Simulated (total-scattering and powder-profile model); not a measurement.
# Peak widths in the powder pattern of Li₅Ga₄: size and strain

Li₅Ga₄, trigonal, space group P3̄m1 (No. 164), a = 4.314 Å and c = 8.219 Å (computed by DFT). The lines were simulated for neutrons of 2.41 Å with everything equal but the crystallites: large ones, ones of 30 nm and 20 nm, and ones with a microstrain of 0.1 %. The left panel shows the shape that the simulation gives one line, without its neighbours; the right one shows the widths of all lines.

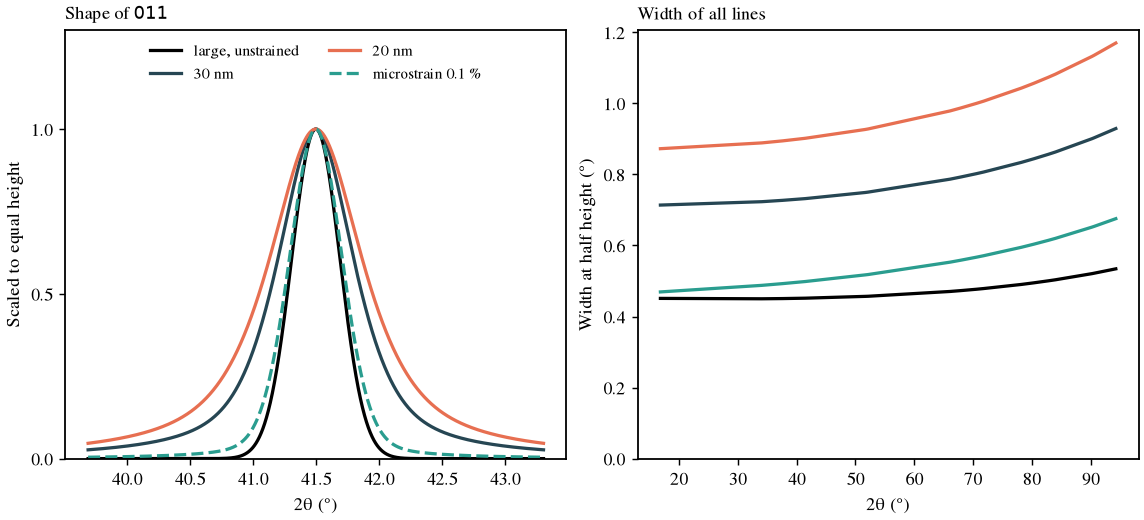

(011) at 41.5° is 0.452° wide for large, unstrained crystallites, which is the instrument's share, and 0.902° for crystallites of 20 nm. Scherrer's formula D = 0.9λ/(β cos θ), with the difference of 0.450° as β, gives 30 nm against the 20 nm put in; the two widths don't simply add, since the instrument's part is Gaussian and that of the size Lorentzian. Microstrain, a spread of the lattice constants, broadens lines by 4ε tan θ and so acts most at high angles (0.469° to 0.675° wide over this range at 0.1 %), while the size broadens them by 1/cos θ, nearly evenly at low angles. That difference tells the two apart. Whether Li₅Ga₄ takes this structure at room conditions isn't tested here.
